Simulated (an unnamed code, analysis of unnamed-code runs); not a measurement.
# LiBr (Fm-3m):H_i (+1), local modes and isotope shifts

Which modes are local to H_i in LiBr (Fm-3m), and how do they shift with mass?

Main program and level: unnamed code; plane-wave PAW DFT, PBE; finite-displacement force constants among the atoms nearest to a defect, the others at rest.

**1. Starting point**

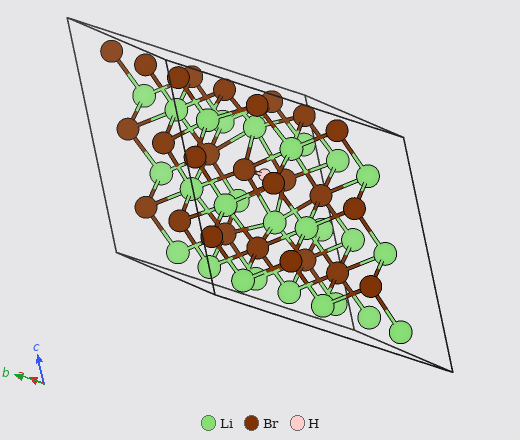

The starting structure, seen from a free direction (lithium green, bromine brown, hydrogen pink).

The cell holds 55 atoms: 27 Li, 27 Br and 1 H. Its edges and angles: a = 11.686 Å, b = 11.686 Å, c = 11.686 Å, α = 60.0°, β = 60.0°, γ = 60.0°. It derives from LiBr (space group Fm-3m). Nearest the centre at fractional (0.598, 0.402, 0.402): H55 at 1.36 Å, Br28 at 1.46 Å, Li45 at 1.48 Å, Br40 at 2.72 Å, Br44 at 2.99 Å, Br22 at 3.00 Å, Br26 at 3.06 Å, Li51 at 3.29 Å. The cell carries charge +1.

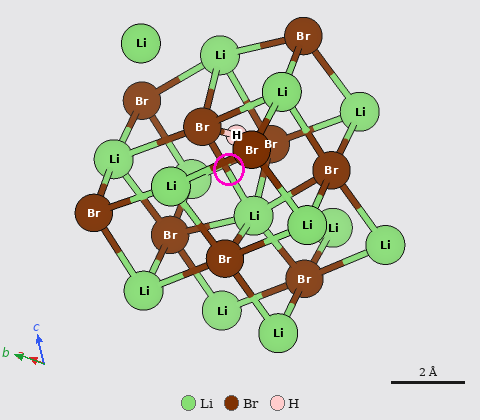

The atoms within 5 Å of the centre. A ring marks the centre wherever it is empty. Bonds to atoms that aren't drawn are left out.

The cell's shortest repeat is 11.7 Å.

**2. Vibrational modes, charge +1**

Displacing only the atoms next to the defect is far cheaper than the whole cell and serves for modes that stay there; each atom costs up to six self-consistent solves.

The 5 atoms nearest to the defect's starting centre are displaced in turn, the others stay at rest.

The choice cuts a shell of neighbours at 3.00 Å, so modes on the outermost atoms depend on the cut, which can also split degenerate modes.

Contents of phon.qp1/input.yaml:

```yaml
crystal:
  lattice:
    - [0.0, 8.26332067, 8.26332067]
    - [8.26332067, 0.0, 8.26332067]
    - [8.26332067, 8.26332067, 0.0]
  atoms:
    - { symbol: Li, position: [-0.00221056616, 0.0019398244, -0.00198040767] }
    - { symbol: Br, position: [0.15956095769, 0.16603628228, 0.16939005019] }
    - { symbol: Li, position: [0.01082555192, -0.01109868508, 0.31684781497] }
    - { symbol: Br, position: [0.15957645878, 0.16602336941, 0.50076319762] }
    - { symbol: Li, position: [0.01082050986, -0.01109585198, 0.67915743532] }
    - { symbol: Br, position: [0.16608112053, 0.1682334098, 0.83071411085] }
    - { symbol: Li, position: [0.00109011199, 0.33709092545, -0.00583482956] }
    - { symbol: Br, position: [0.16424052997, 0.50065419739, 0.16540417647] }
    - { symbol: Li, position: [0.00498837224, 0.34258031346, 0.32407949601] }
    - { symbol: Br, position: [0.17021074466, 0.50296208469, 0.49540370049] }
    - { symbol: Li, position: [0.00110948709, 0.33709266277, 0.66338409857] }
    - { symbol: Br, position: [0.17022006238, 0.50295274307, 0.82714527224] }
    - { symbol: Li, position: [-0.00381718495, 0.66563616177, -0.00090568627] }
    - { symbol: Br, position: [0.16538642353, 0.8343421881, 0.15941890958] }
    - { symbol: Li, position: [-0.00382391707, 0.66563129242, 0.33481607105] }
    - { symbol: Br, position: [0.16538728104, 0.83432074711, 0.49801383361] }
    - { symbol: Li, position: [-0.00076083395, 0.6687485075, 0.66386467745] }
    - { symbol: Br, position: [0.16541149163, 0.83431407563, 0.83655992546] }
    - { symbol: Li, position: [0.33409138385, 0.00357193786, -0.00312232274] }
    - { symbol: Br, position: [0.49705043074, 0.16651110732, 0.16609625347] }
    - { symbol: Li, position: [0.33100979006, 0.00044662202, 0.33213066132] }
    - { symbol: Br, position: [0.49801212825, 0.1677856131, 0.49516792948] }
    - { symbol: Li, position: [0.33409216374, 0.00355923461, 0.66118075706] }
    - { symbol: Br, position: [0.49801373564, 0.16775493143, 0.83481808136] }
    - { symbol: Li, position: [0.32910389658, 0.33201762873, 0.00196684538] }
    - { symbol: Br, position: [0.49574135482, 0.5040018025, 0.16106553064] }
    - { symbol: Li, position: [0.32909039948, 0.3320277137, 0.33264150469] }
    - { symbol: Br, position: [0.51821571408, 0.48144158021, 0.49801880789] }
    - { symbol: Li, position: [0.32479742697, 0.32697015516, 0.67199356682] }
    - { symbol: Br, position: [0.4957745633, 0.50397027018, 0.83489465365] }
    - { symbol: Li, position: [0.33291739151, 0.66680573043, -0.00202670805] }
    - { symbol: Br, position: [0.49678143605, 0.82948366554, 0.16886290188] }
    - { symbol: Li, position: [0.32027601036, 0.67946523271, 0.31704397308] }
    - { symbol: Br, position: [0.4967913311, 0.82947807505, 0.50059398863] }
    - { symbol: Li, position: [0.32032209983, 0.67942113776, 0.67894011422] }
    - { symbol: Br, position: [0.49908025102, 0.83549386646, 0.83056384334] }
    - { symbol: Li, position: [0.66264654816, -0.00137629783, 0.00185901824] }
    - { symbol: Br, position: [0.83478435006, 0.16494621879, 0.16105285358] }
    - { symbol: Li, position: [0.66264632916, -0.00136694866, 0.33261299317] }
    - { symbol: Br, position: [0.81004632759, 0.18964053035, 0.49808019754] }
    - { symbol: Li, position: [0.65718894235, -0.00529663581, 0.67192326389] }
    - { symbol: Br, position: [0.8348161877, 0.16491595036, 0.83500891788] }
    - { symbol: Li, position: [0.66531876652, 0.33443803522, -0.00199445829] }
    - { symbol: Br, position: [0.83191699999, 0.50171685714, 0.16127207132] }
    - { symbol: Li, position: [0.66534619819, 0.33431792884, 0.2951960242] }
    - { symbol: Br, position: [0.83194802295, 0.50170888822, 0.50085217566] }
    - { symbol: Li, position: [0.66546565582, 0.33423135033, 0.70089086799] }
    - { symbol: Br, position: [0.83322079725, 0.50268101372, 0.82992547513] }
    - { symbol: Li, position: [0.6676692481, 0.6706303657, -0.00596411186] }
    - { symbol: Br, position: [0.83151710666, 0.83364579055, 0.16529079291] }
    - { symbol: Li, position: [0.67280744003, 0.67492602166, 0.32399749748] }
    - { symbol: Br, position: [0.83370448979, 0.84015101555, 0.49526758673] }
    - { symbol: Li, position: [0.66767677364, 0.67062141622, 0.66337838344] }
    - { symbol: Br, position: [0.83372038317, 0.84012849032, 0.82663020088] }
    - { symbol: H, position: [0.66418446032, 0.33558706589, 0.49799689945] }
  host:
    repeats: [3, 3, 3]
    atoms:
      - { symbol: Li, position: [0.0, 0.0, 0.0] }
      - { symbol: Br, position: [0.5, 0.5, 0.5] }
total_charge: 1
basis:
  ecutwfc: 420
  xc_grid: 2
hamiltonian:
  xc: pbe
kpoints:
  mp_grid: { grid: [1, 1, 1] }
scf:
  occupations: { method: fermi_dirac, width: 0.01 }
  max_iter: 100
output: {}
checkpoint:
  read: "../qp1.relax_smeared.run"
  write: "../phon.qp1.run"
  compress: false
  write_wavefunctions: false
  write_every: 100000
phonons:
  supercell: [1, 1, 1]
  displaced_sites: [27, 39, 43, 44, 54]
```

Started as:

```
$ dft run input.yaml --threads 4 --pin off --max-ram 7536MiB --backend cpu --events-out ev --progress --plain --runs-dir out
```

Numbers of over 12 decimals in the logs are rounded to 6 here.

The log of the run:

```text
[... repeated set-up lines and file paths are left out, and long positions are rounded to six places ...]
Engine: dft, aarch64-unknown-linux-gnu
Pseudopotentials: kind: paw
Pseudopotential: Li, paw, valence charge 3, recommended cutoff 420 eV (normal), Li.paw
Pseudopotential: Br, paw, valence charge 7, recommended cutoff 420 eV (normal), Br.paw
Pseudopotential: H, paw, valence charge 1, recommended cutoff 420 eV (normal), H.paw
Functional definition: PBE
  parameter kappa = 0.804
  parameter beta = 0.066725
  exchange = pbe_x(kappa = kappa, mu = beta*pi^2/3)
  correlation = pbe_c(beta = beta)
Crystal: 55 atoms, lattice volume = 1128.480 Å³
Basis set: ecut = 420 eV, 22123 PW (Γ), exchange–correlation on 160×160×160 points (8 copies of the dense FFT grid, shifted against one another)
Bands: 190, of which v1, the nominal top of the filled ones, is band 135 counted from 1 (134 counted from 0)
Symmetry: 1 space group operations
k-points: 1
Non-local potential: Li, projectors of the file, l = 0: 3, l = 1: 2, l = 2: 1
Non-local potential: Br, projectors of the file, l = 0: 2, l = 1: 2, l = 2: 2
Non-local potential: H, projectors of the file, l = 0: 2, l = 1: 1
PAW form: soft (Blöchl's): semilocal exchange-correlation on the pseudo side does not see the compensation charge
PAW one-centre angular grid: Li, 110 points (default); XC on 64 Gauss nodes
PAW one-centre angular grid: Br, 110 points (default); XC on 64 Gauss nodes
PAW one-centre angular grid: H, 110 points (default); XC on 64 Gauss nodes
Initial density: read from a saved state, or passed on in memory by an earlier SCF of this step, an earlier step, the calling program or the single point that the run made first
Initial wavefunctions: those read from a saved state, or passed on in memory by an earlier step or the calling program
Functional: x = pbe(κ = 0.804, μ = 0.219515), c = pbe(β = 0.066725)
iter 1 solved again at ethr=2.44e-12 eV; its pass at ethr=3.10e-3 eV (dr2=6.59e-9 eV) is discarded
SCF iter   1: F=—  HF=-80772.489843 eV  |F-HF|=—  |Δ(HF+E_count)|=         —  Δρ=7.02e-7  dr2=6.36e-9  ethr=2.44e-12  ⟨swp⟩=4.0  Hψ=666  notcnv=0
preconditioner: auto → Resta (q_TF=auto, 2.150 Å⁻¹)  ε∞=2.9  [insulator: Δε(μ)=4.510 eV  Ē_g=11.680 eV  σ=0.010 eV  W_gap=1.00  n_scr=168 (ndim 8)  ℏωp=16.2 eV  f_vac=0.000  D(μ)=0.00/eV (n_scr^D=0)  ε∞_Penn≈2.9]
SCF iter   2: F=—  HF=-80772.489843 eV  |F-HF|=—  |Δ(HF+E_count)|=   2.74e-9  Δρ=3.94e-7  dr2=1.75e-9  ethr=2.35e-12  ⟨swp⟩=2.0  Hψ=232  notcnv=0
SCF iter   3: F=—  HF=-80772.489843 eV  |F-HF|=—  |Δ(HF+E_count)|=   2.36e-9  Δρ=1.11e-7  dr2=1.91e-10  ethr=1.00e-12  ⟨swp⟩=2.0  Hψ=270  notcnv=0
SCF iter   4: F=-80772.489843 eV  HF=-80772.489843 eV  |F-HF|=2.91e-11  |Δ(HF+E_count)|=  2.18e-10  Δρ=1.77e-8  dr2=4.23e-12  ethr=1.00e-12  ⟨swp⟩=5.0  Hψ=573  notcnv=0
SCF 1 converged in 4 iterations: F = -80772.489843 eV  dr2 = 4.23e-12
[...]
SCF 2 converged in 7 iterations: F = -80772.489819 eV  dr2 = 7.95e-13
[...]
SCF 3 converged in 8 iterations: F = -80772.489840 eV  dr2 = 9.54e-13
[...]
SCF 4 converged in 7 iterations: F = -80772.489840 eV  dr2 = 5.51e-13
[...]
SCF 5 converged in 8 iterations: F = -80772.489818 eV  dr2 = 1.02e-12
[...]
SCF 6 converged in 7 iterations: F = -80772.489840 eV  dr2 = 9.49e-13
[...]
SCF 7 converged in 8 iterations: F = -80772.489836 eV  dr2 = 1.09e-12
[...]
SCF 8 converged in 7 iterations: F = -80772.489835 eV  dr2 = 1.47e-12
[...]
SCF 9 converged in 8 iterations: F = -80772.489834 eV  dr2 = 9.86e-13
[...]
SCF 10 converged in 7 iterations: F = -80772.489834 eV  dr2 = 1.69e-12
[...]
SCF 11 converged in 8 iterations: F = -80772.489835 eV  dr2 = 1.12e-12
[...]
SCF 12 converged in 7 iterations: F = -80772.489836 eV  dr2 = 1.48e-12
[...]
SCF 13 converged in 8 iterations: F = -80772.489842 eV  dr2 = 2.85e-12
[...]
SCF 14 converged in 7 iterations: F = -80772.489839 eV  dr2 = 7.17e-13
[...]
SCF 27 converged in 9 iterations: F = -80772.489837 eV  dr2 = 3.15e-14
[...]
SCF 28 converged in 6 iterations: F = -80772.489837 eV  dr2 = 5.31e-12
[...]
SCF 29 converged in 9 iterations: F = -80772.489836 eV  dr2 = 6.39e-14
[...]
eigensolver tolerance schedule calibrated: the retry pair's looser diagonalisation under-reported the residual by θ = 0.72 (0.10/decade); [...]
[...]
SCF 30 converged in 7 iterations: F = -80772.489838 eV  dr2 = 4.01e-13
[...]
SCF 31 converged in 9 iterations: F = -80772.489835 eV  dr2 = 1.46e-14
SCF converged after 4 iterations
Free energy (F): -80772.489843 eV
Harris-Foulkes:  -80772.489843 eV  (|F-HF|=2.91e-11)
Internal energy: -80772.489843 eV  (E = F + TS)
E sigma→0 (E₀):  -80772.489843 eV
Fermi energy:    4.324555 eV
--- Per-component energies (eV) ---
  E_band       = -2761.458965
  E_kinetic    = 4216.689706
  E_local      = -8505.099500  (includes V_loc(G=0)·N_el)
  E_nonlocal   = 1002.215736
  E_hartree    = 2191.049636
  E_xc         = -7455.282491
  E_vxc        = -3200.384627  (∫ρ·V_xc dr)
  E_paw        = -61225.464001  (= ΣΔE_a)
  E_vpaw       = -656.978929  (= ΣTr[D̂ρ^β])
  E_aug_tail   = -0.000684  (compensation charges beyond the density's cutoff)
  E_ewald      = -10996.598245
  E_smearing   = -0.000000  (= −TS)
  E_closure    = 0.000000  (closes the sum)
  E_deformation_potential = 10.549245  (in the stress; not in F)
  Σ components = -80772.489843   (vs F -80772.489843, Δ=0.00e0)
--- Forces (eV/Å), atoms counted from 1 ---
  atom   1  Li     0.00009479    -0.00015321     0.00005769
  atom   2  Br    -0.00048108     0.00018112     0.00090326
  [... 19 atoms left out ...]
  atom  22  Br     0.00010053     0.00007067    -0.00065163
  [... 3 atoms left out ...]
  atom  26  Br    -0.00032646    -0.00115427    -0.00026995
  [... 1 atom left out ...]
  atom  28  Br    -0.00423810     0.00445602     0.00088876
  atom  29  Li    -0.00037730     0.00031764    -0.00070142
  [... 3 atoms left out ...]
  atom  33  Li    -0.00004541    -0.00176601    -0.00010144
  [... 6 atoms left out ...]
  atom  40  Br     0.00271379    -0.00315849     0.00077411
  [... 3 atoms left out ...]
  atom  44  Br    -0.00005631     0.00019100     0.00063321
  atom  45  Li     0.00061254    -0.00046595     0.00013386
  [... 5 atoms left out ...]
  atom  51  Li    -0.00029573     0.00025152     0.00036662
  [... 3 atoms left out ...]
  atom  55  H      0.00031405    -0.00010196    -0.00117607
  max |Σ_I F_I| component: 4.18e-6 eV/Å
--- Band table (eV) ---
  k-point 0: bands = ["-42.4489", "-42.4487", "-42.4201", "-42.4199", [... 182 left out ...] "11.1730", "11.2360", "11.2425", "11.2433"]
--- Phonons: 30 displaced members + reference (amplitude 0.0025 Å, Σ member SCF iterations 227) ---
  symmetry images taken by strict's conditions (phonons.symmetry_images: auto; settled by no image being taken that strict refuses)
  force constants formed among 5 of 55 sites (Br 27, Br 39, Br 43, Li 44, H 54); the other 50 at rest. The modes move the named sites alone.
  the frequencies, the zero-point energy and the sums are of the block with the acoustic sum rule laid on its rows. Row sums over every site: 9.2e-5 eV/Å² at the most
  transpose residual: 1.2e-4 eV/Å²
  largest component of a force at the reference: 4.5e-3 eV/Å on a named site, 1.8e-3 eV/Å on a site at rest
  frequencies among the named sites at Γ of the cell (cm⁻¹): 40.49 60.44 61.78 64.97 71.69 84.69 86.79 92.01 143.50 205.03 263.22 267.45 644.86 768.01 975.61
  unstable modes among the named sites: 0
  frequencies as built, with no sum rule (cm⁻¹): 40.49 60.44 61.78 64.97 71.69 84.69 86.79 92.01 143.48 205.03 263.22 267.45 644.86 768.01 975.60
  zero-point energy: 0.237463 eV/cell   skipped modes (ω ≤ 0): 0
  not written: the harmonic force-constant file, the file of eigenvectors (these modes' are written with the force constants), the density of states and the dispersion, which are of every site
```

The job ended after 4.2 min (4 threads of Arm Neoverse N1, shared host; peak memory 1.1 GiB).

Frequencies (cm⁻¹): 40, 60, 62, 65, 72, 85, 87, 92, 144, 205, 263, 267, 645, 768, 976.

The highest modes, neighbours within 0.3 cm⁻¹ together, with the atoms that hold the largest share of the mass-weighted motion:

```tsv
mode (cm⁻¹)	modes	mostly on	share
976	1	H55	0.98
768	1	H55	0.99
645	1	H55	0.99
267	1	Li45	0.99
263	1	Li45	0.99
205	1	2 Br atoms	1.00
144	1	Li45	1.00
92	1	3 Br atoms	1.00
87	1	Br44	0.87
85	1	Br44	0.96
72	1	3 Br atoms	1.00
65	1	2 Br atoms	0.98
```

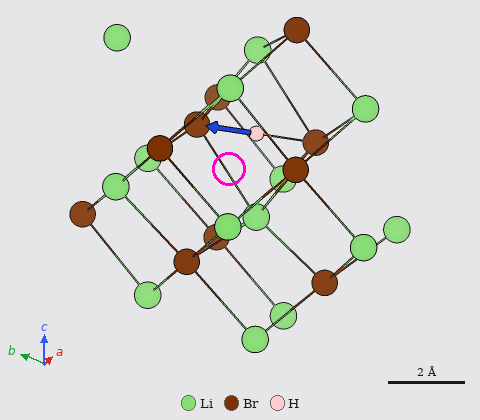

Displacements in the mode at 976 cm⁻¹; arrows are exaggerated. A ring marks the centre wherever it is empty. Bonds to atoms that aren't drawn are left out.

The same force constants with one atom's mass changed (harmonic; one of equivalent atoms and modes; a selection: the three modes with most weight on each atom were tried, and rows pass where the shift fits the atom's share). 0.113 u is the muon, whose zero-point motion makes the harmonic value poor.

```tsv
atom	mass (u)	new mass (u)	mode (cm⁻¹)	with the new mass (cm⁻¹)	old over new
H55	1.008	0.113	976	2888	0.338
H55	1.008	0.113	768	2281	0.337
H55	1.008	0.113	645	1917	0.336
H55	1.008	2.014	976	696	1.402
H55	1.008	2.014	768	546	1.406
H55	1.008	2.014	645	458	1.409
H55	1.008	3.016	976	574	1.700
H55	1.008	3.016	768	449	1.709
H55	1.008	3.016	645	375	1.718
Li45	6.940	6.015	267	287	0.931
Li45	6.940	6.015	263	282	0.932
Li45	6.940	6.015	144	154	0.931
```

**3. Summary of results**

```yaml
atoms_displaced: 5
highest_modes: 976, 768, 645, 267 cm⁻¹
highest_mode_lies_on: H55, share 0.98
```

**Reading.** The highest mode among the displaced atoms lies at 976 cm⁻¹, with a share of 0.98 on H55. More than 3 % above the host's highest zone-centre mode (321 cm⁻¹, from a linear-response run of the host's unit cell, which may be at another functional or a lower cutoff, so it is good to some per cent) lie 976 cm⁻¹ (H55), 768 cm⁻¹ (H55), 645 cm⁻¹ (H55). A mode above the host's spectrum can't spread into the crystal, and holding atoms can only lower the highest mode, so that one is local unless the host has higher modes off the zone centre. In the relaxed cell the nearest neighbours of H55 are Br40 at 1.71 Å, Br28 at 1.71 Å and Li45 at 2.37 Å. Deuterium moves the 976 cm⁻¹ mode to 696 cm⁻¹, a ratio of 1.402 against √2 = 1.414 for a hydrogen on a fixed wall. Limits: harmonic modes at zero temperature, the far atoms held, one cell of 55 atoms sampled at the zone centre, and PBE's own bond lengths, which move frequencies by a few per cent.

[Logs are printed without paths, hosts, clocks, repeated set-up lines and the standing remarks that a program may print on its own settings, such as how far it seeks lower states.]

[Hosts, paths, dates, database ids (printed as entryN), source tags and the programs' standing remarks are cut or masked in the printed files.]

[For some hosts the program warned that the k-mesh of the response run may be too coarse for force constants and the static dielectric constant; such warnings are not shown here.]
